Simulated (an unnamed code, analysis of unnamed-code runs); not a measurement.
## Vibrations at H_O in SiO2 (P3_221)

Aim: the vibrational modes that H_O brings to SiO2 (P3_221) at charge +1. Model: a cell of 72 host atoms with 1 O taken out and 1 H put in, relaxed beforehand.

Program: the unnamed code. Level of theory: plane-wave PAW DFT, PBE; finite-displacement force constants among the atoms nearest to a defect, the others at rest; PAW set soft_1. Results are calculated unless marked as measured.

### Step 1. Starting point

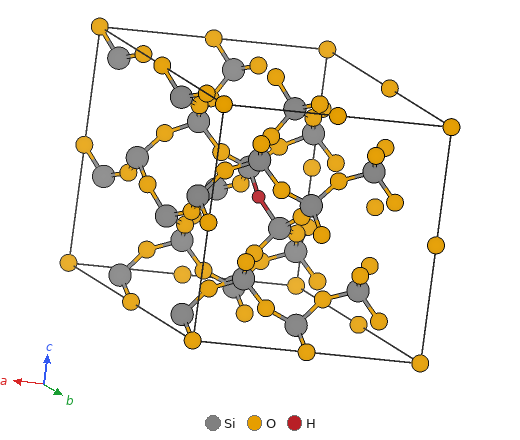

The cell as given, from a free direction (silicon grey, oxygen orange, hydrogen red). Bonds to atoms that aren't drawn are left out. Some periodic images of atoms are drawn too.

The cell holds 72 atoms: 24 Si, 47 O and 1 H. Cell: a = 10.042 Å, b = 10.042 Å, c = 11.019 Å, α = 90.0°, β = 90.0°, γ = 120.0°. It derives from SiO2 (space group P3_221). Nearest the centre at fractional (0.293, 0.421, 0.436): H5 at 0.19 Å, Si21 at 1.69 Å, Si11 at 1.72 Å, O25 at 2.43 Å, O15 at 2.55 Å, O17 at 2.57 Å, O4 at 2.61 Å, O27 at 2.62 Å. The cell carries charge +1.

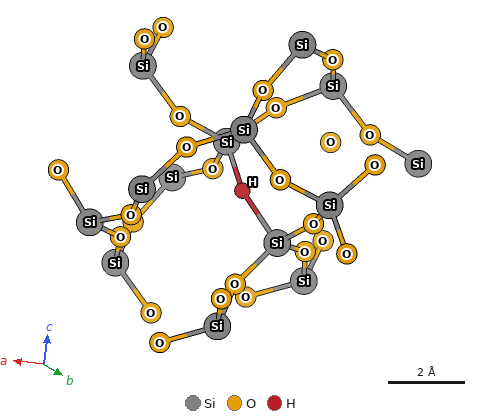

The atoms within 5 Å of the centre. Bonds to atoms that aren't drawn are left out.

The cell's shortest repeat is 10.0 Å.

### Step 2. Vibrational modes, charge +1

Displacing only the atoms next to the defect is far cheaper than the whole cell and serves for modes that stay there; each atom costs up to six self-consistent solves.

The 9 atoms nearest to the defect's light atom are displaced in turn, the others stay at rest.

phon.qp1/input.yaml reads:

```yaml
crystal:
  lattice:
    - [10.04163817, 0.0, 0.0]
    - [-5.02081909, 8.69631375, 0.0]
    - [0.0, 0.0, 11.01854852]
  atoms:
    - { symbol: Si, position: [-0.00126740953, 0.23395702855, 0.16524195943] }
    - { symbol: Si, position: [0.2626315169, 0.26213342749, -0.00113432786] }
    - { symbol: Si, position: [0.23998566502, -0.00454650114, 0.32814263701] }
    - { symbol: O, position: [0.08016611911, 0.36324272936, 0.27517028987] }
    - { symbol: H, position: [0.29101998107, 0.40576651187, 0.4242151081] }
    - { symbol: O, position: [0.12999423205, 0.20803725389, 0.10327626599] }
    - { symbol: O, position: [0.21311793723, 0.12645071348, 0.39643654413] }
    - { symbol: O, position: [0.42138609381, 0.29224870611, 0.06215738101] }
    - { symbol: O, position: [0.37601850844, 0.07971040347, 0.22916808735] }
    - { symbol: Si, position: [-0.00497705567, 0.24404955911, 0.6671254464] }
    - { symbol: Si, position: [0.25877050763, 0.25093674218, 0.50175792852] }
[... 1 atom line left out ...]
    - { symbol: O, position: [0.08175349273, 0.37553147785, 0.76911101705] }
[... 1 atom line left out ...]
    - { symbol: O, position: [0.12171200801, 0.21876243659, 0.59110945979] }
[... 1 atom line left out ...]
    - { symbol: O, position: [0.41947762842, 0.303629021, 0.56772006855] }
[... 3 atom lines left out ...]
    - { symbol: Si, position: [0.23694908212, 0.50073695722, 0.32691732616] }
[... 3 atom lines left out ...]
    - { symbol: O, position: [0.21368382026, 0.6125801321, 0.41514955177] }
[... 1 atom line left out ...]
    - { symbol: O, position: [0.37696229162, 0.57742809845, 0.23332365007] }
[... 1 atom line left out ...]
    - { symbol: Si, position: [0.26467111417, 0.76148033905, 0.50622894374] }
    - { symbol: Si, position: [0.24072140436, 0.50264617946, 0.83372282962] }
[... 2 atom lines left out ...]
    - { symbol: O, position: [0.12875877004, 0.70850010346, 0.60528259172] }
[... 1 atom line left out ...]
    - { symbol: O, position: [0.42594418747, 0.80188870124, 0.56908565633] }
    - { symbol: O, position: [0.37381490698, 0.5819818835, 0.73008382706] }
    - { symbol: Si, position: [0.50212648254, 0.24048348891, 0.16541934944] }
[... 2 atom lines left out ...]
    - { symbol: O, position: [0.57609668083, 0.37507239073, 0.26854128227] }
[... 4 atom lines left out ...]
    - { symbol: O, position: [0.8700194318, 0.07641771344, 0.22867566265] }
    - { symbol: Si, position: [0.49790312875, 0.23997405185, 0.66851845232] }
    - { symbol: Si, position: [0.75674753636, 0.26368809042, 0.49833298737] }
[... 5 atom lines left out ...]
    - { symbol: O, position: [0.91336478539, 0.29922281998, 0.56846631137] }
[... 1 atom line left out ...]
    - { symbol: Si, position: [0.50466717865, 0.74079970354, 0.16695882539] }
[... 1 atom line left out ...]
    - { symbol: Si, position: [0.73604795001, 0.50300711197, 0.3320236122] }
    - { symbol: O, position: [0.57878852891, 0.87006634601, 0.27281246311] }
[... 1 atom line left out ...]
    - { symbol: O, position: [0.63100394343, 0.70898850714, 0.10294023818] }
    - { symbol: O, position: [0.7045206669, 0.63053461311, 0.39663059729] }
[... 2 atom lines left out ...]
    - { symbol: Si, position: [0.50422916315, 0.74304167149, 0.67013746127] }
    - { symbol: Si, position: [0.76317707869, 0.7644941112, 0.50019296324] }
[... 3 atom lines left out ...]
    - { symbol: O, position: [0.62899340992, 0.71016854105, 0.60282974243] }
[... 2 atom lines left out ...]
    - { symbol: O, position: [0.86947748368, 0.57794231283, 0.72897233074] }
  host:
    repeats: [2, 2, 2]
    atoms:
      - { symbol: Si, position: [0.0, 0.47647467, 0.33333333] }
      - { symbol: Si, position: [0.52352533, 0.52352533, 0.0] }
      # ... 7 more atoms of the perfect host
total_charge: 1
basis:
  ecutwfc: 420
  xc_grid: 2
hamiltonian:
  xc: pbe
  pseudopotentials: { kind: paw, paw: { folder: soft_1 } }
kpoints:
  mp_grid: { grid: [1, 1, 1] }
scf:
  occupations: { method: fermi_dirac, width: 0.01 }
  max_iter: 100
output: {}
checkpoint:
  read: "../qp1.relax_smeared.run"
  write: "../phon.qp1.run"
  compress: false
  write_wavefunctions: false
  write_every: 100000
phonons:
  supercell: [1, 1, 1]
  displaced_sites: [3, 4, 6, 10, 14, 16, 20, 24, 26]
```

The run is started by

```bash
> dft run input.yaml --threads 4 --pin off --max-ram 7536MiB --backend cpu --events-out ev --progress --plain --runs-dir out
```

Numbers of over 12 decimals in the logs are rounded to 6 here.

Log:

```text
[... repeated set-up lines and file paths are left out, and long positions are rounded to six places ...]
Engine: dft, aarch64-unknown-linux-gnu
Pseudopotentials: kind: paw
Pseudopotential: Si, paw, valence charge 4, recommended cutoff 420 eV (normal), soft_1/Si.paw
Pseudopotential: O, paw, valence charge 6, recommended cutoff 420 eV (normal), soft_1/O.paw
Pseudopotential: H, paw, valence charge 1, recommended cutoff 420 eV (normal), soft_1/H.paw
Functional definition: PBE
  parameter kappa = 0.804
  parameter beta = 0.066725
  exchange = pbe_x(kappa = kappa, mu = beta*pi^2/3)
  correlation = pbe_c(beta = beta)
Crystal: 72 atoms, lattice volume = 962.197 Å³
Basis set: ecut = 420 eV, 18793 PW (Γ), exchange–correlation on 144×144×150 points (8 copies of the dense FFT grid, shifted against one another)
Bands: 261, of which v1, the nominal top of the filled ones, is band 189 counted from 1 (188 counted from 0)
Symmetry: 1 space group operations
k-points: 1
Non-local potential: Si, projectors of the file, l = 0: 2, l = 1: 2, l = 2: 1
Non-local potential: O, projectors of the file, l = 0: 2, l = 1: 2, l = 2: 1
Non-local potential: H, projectors of the file, l = 0: 2, l = 1: 1
PAW form: soft (Blöchl's): semilocal exchange-correlation on the pseudo side does not see the compensation charge
PAW one-centre angular grid: Si, 110 points (default); XC on 64 Gauss nodes
PAW one-centre angular grid: O, 110 points (default); XC on 64 Gauss nodes
PAW one-centre angular grid: H, 110 points (default); XC on 64 Gauss nodes
Initial density: read from a saved state, or passed on in memory by an earlier SCF of this step, an earlier step, the calling program or the single point that the run made first
Stability of the state it starts from, as read at its close in the unpolarized treatment: not read negative (Ritz values of 1 − χ₀K, real part plus size of imaginary part, from 1.0 to 1.3, by its mixing steps under no symmetry)
Initial wavefunctions: those read from a saved state, or passed on in memory by an earlier step or the calling program
Functional: x = pbe(κ = 0.804, μ = 0.219515), c = pbe(β = 0.066725)
iter 1 solved again at ethr=8.90e-12 eV; its pass at ethr=3.10e-3 eV (dr2=3.37e-8 eV) is discarded
SCF iter   1: F=—  HF=-42028.301555 eV  |F-HF|=—  |Δ(HF+E_count)|=         —  Δρ=2.02e-6  dr2=3.35e-8  ethr=8.90e-12  ⟨swp⟩=3.0  Hψ=730  notcnv=0
preconditioner: auto → Resta (q_TF=auto, 2.335 Å⁻¹)  ε∞=3.0  [insulator: Δε(μ)=4.341 eV  Ē_g=16.504 eV  σ=0.010 eV  W_gap=1.00  n_scr=212 (ndim 8)  ℏωp=23.3 eV  f_vac=0.149  D(μ)=0.00/eV (n_scr^D=0)  ε∞_Penn≈3.0]
SCF iter   2: F=—  HF=-42028.301555 eV  |F-HF|=—  |Δ(HF+E_count)|=  7.13e-10  Δρ=7.00e-7  dr2=5.45e-9  ethr=8.86e-12  ⟨swp⟩=3.0  Hψ=449  notcnv=0
SCF iter   3: F=—  HF=-42028.301555 eV  |F-HF|=—  |Δ(HF+E_count)|=   3.17e-9  Δρ=3.77e-7  dr2=2.09e-9  ethr=1.44e-12  ⟨swp⟩=3.0  Hψ=478  notcnv=0
SCF iter   4: F=—  HF=-42028.301555 eV  |F-HF|=—  |Δ(HF+E_count)|=   2.88e-9  Δρ=9.68e-8  dr2=7.56e-11  ethr=1.00e-12  ⟨swp⟩=2.0  Hψ=330  notcnv=0
SCF iter   5: F=-42028.301555 eV  HF=-42028.301555 eV  |F-HF|=7.28e-12  |Δ(HF+E_count)|=  4.37e-11  Δρ=4.75e-8  dr2=1.54e-11  ethr=1.00e-12  ⟨swp⟩=5.0  Hψ=818  notcnv=0
SCF 1 converged in 5 iterations: F = -42028.301555 eV  dr2 = 1.54e-11
[...]
SCF 2 converged in 8 iterations: F = -42028.301507 eV  dr2 = 5.27e-12
[...]
SCF 3 converged in 6 iterations: F = -42028.301509 eV  dr2 = 1.54e-12
[...]
SCF 4 converged in 8 iterations: F = -42028.301451 eV  dr2 = 4.64e-12
[...]
SCF 5 converged in 5 iterations: F = -42028.301442 eV  dr2 = 3.84e-12
[...]
SCF 6 converged in 9 iterations: F = -42028.301494 eV  dr2 = 1.60e-12
[...]
SCF 7 converged in 6 iterations: F = -42028.301481 eV  dr2 = 1.27e-12
[...]
SCF 8 converged in 9 iterations: F = -42028.301414 eV  dr2 = 2.27e-12
[...]
SCF 9 converged in 5 iterations: F = -42028.301422 eV  dr2 = 3.50e-12
[...]
SCF 10 converged in 8 iterations: F = -42028.301538 eV  dr2 = 3.43e-12
[...]
SCF 11 converged in 6 iterations: F = -42028.301537 eV  dr2 = 2.98e-12
[...]
SCF 12 converged in 8 iterations: F = -42028.301480 eV  dr2 = 4.90e-12
[...]
SCF 13 converged in 6 iterations: F = -42028.301480 eV  dr2 = 1.41e-12
[...]
SCF 14 converged in 9 iterations: F = -42028.301517 eV  dr2 = 1.64e-12
[...]
SCF 51 converged in 5 iterations: F = -42028.301434 eV  dr2 = 3.37e-12
[...]
SCF 52 converged in 9 iterations: F = -42028.301525 eV  dr2 = 1.17e-12
[...]
SCF 53 converged in 6 iterations: F = -42028.301526 eV  dr2 = 1.79e-12
[...]
SCF 54 converged in 9 iterations: F = -42028.301487 eV  dr2 = 1.59e-12
[...]
SCF 55 converged in 6 iterations: F = -42028.301487 eV  dr2 = 1.80e-12
SCF converged after 5 iterations
Free energy (F): -42028.301555 eV
Harris-Foulkes:  -42028.301555 eV  (|F-HF|=7.28e-12)
Internal energy: -42028.301555 eV  (E = F + TS)
E sigma→0 (E₀):  -42028.301555 eV
Fermi energy:    4.120966 eV
--- Per-component energies (eV) ---
  E_band       = -1835.526768
  E_kinetic    = 9132.063898
  E_local      = -24048.170176  (includes V_loc(G=0)·N_el)
  E_nonlocal   = 2978.272614
  E_hartree    = 8857.508382
  E_xc         = -4742.264103
  E_vxc        = -5470.348687  (∫ρ·V_xc dr)
  E_paw        = -19978.498730  (= ΣΔE_a)
  E_vpaw       = -2142.399351  (= ΣTr[D̂ρ^β])
  E_aug_tail   = 0.038184  (compensation charges beyond the density's cutoff)
  E_ewald      = -14227.251623
  E_smearing   = -0.000000  (= −TS)
  E_closure    = -0.000000  (closes the sum)
  E_deformation_potential = 11.122316  (in the stress; not in F)
  Σ components = -42028.301555   (vs F -42028.301555, Δ=0.00e0)
--- Forces (eV/Å), atoms counted from 1 ---
  atom   1  Si     0.00115223    -0.00083147    -0.00080333
  atom   2  Si     0.00075440    -0.00090660     0.00026152
  [... 1 atom left out ...]
  atom   4  O     -0.00044091     0.00173338     0.00264471
  atom   5  H     -0.00193420     0.00121752    -0.00299042
  [... 1 atom left out ...]
  atom   7  O      0.00114052    -0.00010073    -0.00014804
  [... 3 atoms left out ...]
  atom  11  Si    -0.00343244     0.00260420    -0.00032270
  [... 3 atoms left out ...]
  atom  15  O     -0.00166566     0.00018139    -0.00004968
  [... 1 atom left out ...]
  atom  17  O      0.00072251    -0.00017756     0.00002593
  [... 3 atoms left out ...]
  atom  21  Si     0.00117178     0.00036599     0.00000767
  [... 3 atoms left out ...]
  atom  25  O      0.00127446    -0.00315567    -0.00302439
  [... 1 atom left out ...]
  atom  27  O      0.00085154    -0.00043117     0.00020484
  [... 8 atoms left out ...]
  atom  36  O      0.00071157    -0.00059850     0.00008804
  [... 36 atoms left out ...]
  max |Σ_I F_I| component: 8.51e-7 eV/Å
--- Band table (eV) ---
  k-point 0: bands = ["-17.3708", "-17.1664", "-16.9582", "-16.9017", [... 253 left out ...] "13.4187", "13.4836", "13.5316", "13.5614"]
--- Phonons: 54 displaced members + reference (amplitude 0.0025 Å, Σ member SCF iterations 387) ---
  symmetry images taken by strict's conditions (phonons.symmetry_images: auto; settled by no image being taken that strict refuses)
  force constants formed among 9 of 72 sites (O 3, H 4, O 6, Si 10, O 14, O 16, Si 20, O 24, O 26); the other 63 at rest. The modes move the named sites alone.
  the frequencies, the zero-point energy and the sums are of the block with the acoustic sum rule laid on its rows. Row sums over every site: 2.7e-4 eV/Å² at the most
  transpose residual: 2.8e-4 eV/Å²
  largest component of a force at the reference: 3.4e-3 eV/Å on a named site, 2.7e-3 eV/Å on a site at rest
  frequencies among the named sites at Γ of the cell (cm⁻¹): 190.14 198.01 204.81 208.83 216.15 229.58 238.52 266.18 333.06 340.08 346.47 395.19 397.39 460.27 509.23 521.17 550.52 564.87 824.69 946.43 996.80 1066.27 1098.86 1105.33 1128.66 1134.08 1719.23
  unstable modes among the named sites: 0
  frequencies as built, with no sum rule (cm⁻¹): 190.14 198.01 204.81 208.82 216.15 229.58 238.52 266.18 333.06 340.08 346.47 395.19 397.40 460.26 509.23 521.17 550.51 564.87 824.67 946.41 996.80 1066.27 1098.86 1105.33 1128.66 1134.08 1719.22
  zero-point energy: 1.003702 eV/cell   skipped modes (ω ≤ 0): 0
  not written: the harmonic force-constant file, the file of eigenvectors (these modes' are written with the force constants), the density of states and the dispersion, which are of every site
```

Wall time 4.9 min (4 threads of Arm Neoverse V1, shared host); peak memory 1.1 GiB; 19 min of CPU time.

In the SCF lines HF is the Harris–Foulkes energy and dr2 the Hartree energy of the density residual, in eV; the loop may stop once dr2 is under the threshold and the program's other checks hold. Hψ counts applications of the Hamiltonian.

Frequencies (cm⁻¹): 190, 198, 205, 209, 216, 230, 239, 266, 333, 340, 346, 395, 397, 460, 509, 521, 551, 565, 825, 946, 997, 1066, 1099, 1105, 1129, 1134, 1719.

The highest modes, neighbours within 0.3 cm⁻¹ together, with the atoms that hold the largest share of the mass-weighted motion:

| mode (cm⁻¹) | modes | mostly on | share |
| --- | --- | --- | --- |
| 1719 | 1 | H5 | 0.97 |
| 1134 | 1 | O15 | 0.65 |
| 1129 | 1 | O25 | 0.59 |
| 1105 | 1 | 4 O atoms | 0.70 |
| 1099 | 1 | 5 O atoms | 0.71 |
| 1066 | 1 | 5 O atoms | 0.86 |
| 997 | 1 | 6 O atoms | 0.92 |
| 946 | 1 | H5 | 0.91 |
| 825 | 1 | H5 | 0.92 |
| 565 | 1 | Si21 and 4 O | 0.90 |
| 551 | 1 | Si11 and 4 O | 0.90 |
| 521 | 1 | Si11 | 0.43 |

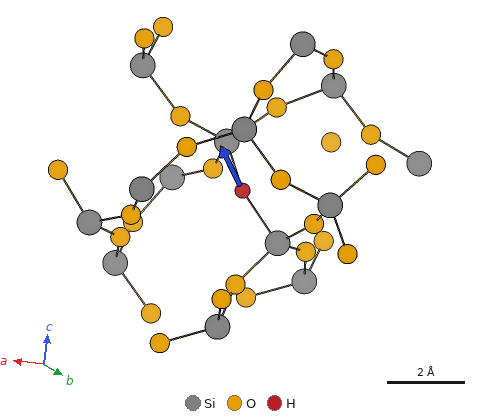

Displacements in the mode at 1719 cm⁻¹; arrows are exaggerated. Bonds to atoms that aren't drawn are left out.

The same force constants with one atom's mass changed (harmonic; one of equivalent atoms and modes; a selection: the three modes with most weight on each atom were tried, and rows pass where the shift fits the atom's share). 0.113 u is the muon, whose zero-point motion makes the harmonic value poor.

| atom | mass (u) | new mass (u) | mode (cm⁻¹) | with the new mass (cm⁻¹) | old over new |
| --- | --- | --- | --- | --- | --- |
| H5 | 1.008 | 0.113 | 1719 | 5069 | 0.339 |
| H5 | 1.008 | 0.113 | 946 | 2766 | 0.342 |
| H5 | 1.008 | 2.014 | 1719 | 1250 | 1.375 |
| H5 | 1.008 | 2.014 | 946 | 699 | 1.354 |
| H5 | 1.008 | 2.014 | 825 | 622 | 1.326 |
| H5 | 1.008 | 3.016 | 946 | 615 | 1.538 |
| Si21 | 28.085 | 29.974 | 565 | 559 | 1.011 |
| Si11 | 28.085 | 29.974 | 550 | 544 | 1.012 |
| Si11 | 28.085 | 29.974 | 521 | 514 | 1.013 |
| Si21 | 28.085 | 29.974 | 509 | 501 | 1.016 |
| Si11 | 28.085 | 29.974 | 460 | 454 | 1.013 |
| Si21 | 28.085 | 29.974 | 190 | 188 | 1.012 |

### Step 3. What came out

* atoms displaced: 9
* highest modes: 1719, 1134, 1129, 1105 cm⁻¹
* highest mode lies on: H5, share 0.97

**Reading.** The highest mode among the displaced atoms lies at 1719 cm⁻¹, with a share of 0.97 on H5. More than 3 % above the host's highest zone-centre mode (1201 cm⁻¹, from a linear-response run of the host's unit cell, which may be at another functional or a lower cutoff, so it is good to some per cent) lie 1719 cm⁻¹ (H5). A mode above the host's spectrum can't spread into the crystal, and holding atoms can only lower the highest mode, so that one is local unless the host has higher modes off the zone centre. In the relaxed cell the nearest neighbours of H5 are Si11 at 1.66 Å, Si21 at 1.69 Å and O7 at 2.53 Å. Deuterium moves the 1719 cm⁻¹ mode to 1250 cm⁻¹, a ratio of 1.375 against √2 = 1.414 for a hydrogen on a fixed wall. These values are harmonic: anharmonicity lowers a free stretch of hydrogen by some per cent, and for hydrogen in a short hydrogen bond or a bridge it is much larger. Limits: harmonic modes at zero temperature, the far atoms held, one cell of 72 atoms sampled at the zone centre, and PBE's own bond lengths, which move frequencies by a few per cent.

[Logs are printed without paths, hosts, clocks, repeated set-up lines and the standing remarks that a program may print on its own settings, such as how far it seeks lower states.]

[Hosts, paths, dates, database ids (printed as entryN), source tags and the programs' standing remarks are cut or masked in the printed files.]

[For some hosts the program warned that the k-mesh of the response run may be too coarse for force constants and the static dielectric constant; such warnings are not shown here.]
